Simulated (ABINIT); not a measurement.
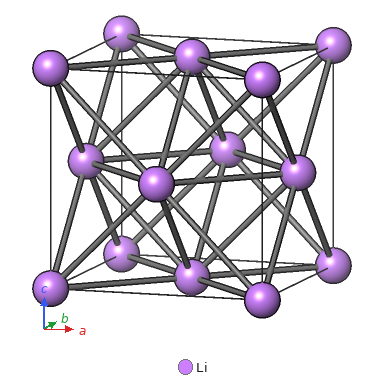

System: Li, space group Fm-3m (No. 225). The picture shows the conventional cell.

Input file:
```
ndtset 7
getwfk -1
scalecart1 3*0.9795861087
scalecart2 3*0.9864848297
scalecart3 3*0.9932883884
scalecart4 3*1.0000000000
scalecart5 3*1.0066227096
scalecart6 3*1.0131594038
scalecart7 3*1.0196128224

pp_dirpath "./"
pseudos "Li.GGA_PBE-JTH.xml"

acell 5.8847928448 5.8847928448 5.8847928448
rprim
     0.0000000000     0.7071067812     0.7071067812
     0.7071067812     0.0000000000     0.7071067812
     0.7071067812     0.7071067812     0.0000000000
ntypat 1
znucl 3
natom 1
typat 1
xred
     0.0000000000     0.0000000000     0.0000000000

ecut 15.0
pawecutdg 30.0

kptopt 1
ngkpt 10 10 10
nshiftk 1
shiftk 0.0 0.0 0.0

ixc 11

nband 6
occopt 3
tsmear 0.00183747

nstep 100
tolvrs 1.0e-9

iomode 3
prtwf 1
prtden 0
prteig 0
prtebands 0
enunit 2
```

Run as:
```bash
abinit run.abi > log 2>&1
```

How it was computed, with ABINIT 10.8.3: plane-wave DFT, no spin polarisation; energies at scaled volumes of the given cell, shape and fractions fixed, counted from the fit's minimum, third-order Birch-Murnaghan fit. Level: PBE.

```tsv
setting	value
k mesh	10×10×10
occupations	Fermi–Dirac
smearing width	0.05 eV
potentials	JTH PAW PBE v2.0
wave cutoff	408.2 eV
program settings	ecut fine grid 816.342 eV
```

Predict the energy and pressure against volume. The volume takes the values 20.07, 20.50, 20.93, 21.35, 21.78, 22.21, 22.64 Å³/atom.

A third-order Birch–Murnaghan fit gives V0 = 20.26 Å³/atom, B0 = 13.9 GPa and B′ = 3.0. The energy rises from 0.08 meV/atom at volume 20.07 Å³/atom to 10.36 meV/atom at 22.64 Å³/atom. The pressure falls from 0.11 GPa at volume 20.07 Å³/atom to −1.32 GPa at 22.64 Å³/atom, and changes sign near 20.23 Å³/atom.

| volume (Å³/atom) | energy (meV/atom) | pressure (GPa) |
| --- | --- | --- |
| 20.07 | 0.08 | 0.11 |
| 20.50 | 0.12 | −0.18 |
| 20.93 | 0.90 | −0.45 |
| 21.35 | 2.37 | −0.70 |
| 21.78 | 4.47 | −0.92 |
| 22.21 | 7.15 | −1.13 |
| 22.64 | 10.36 | −1.32 |

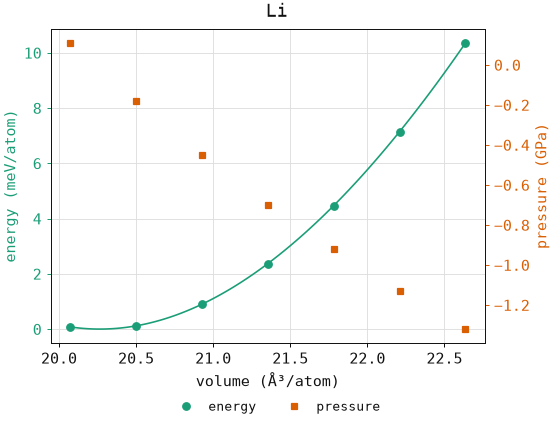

Caveats: pressures at fixed basis lie under the slope of the energies.

Run time: the PBE equation of state behind this took 21 s of wall time on one thread of Arm Neoverse V1. The host was shared with other jobs.
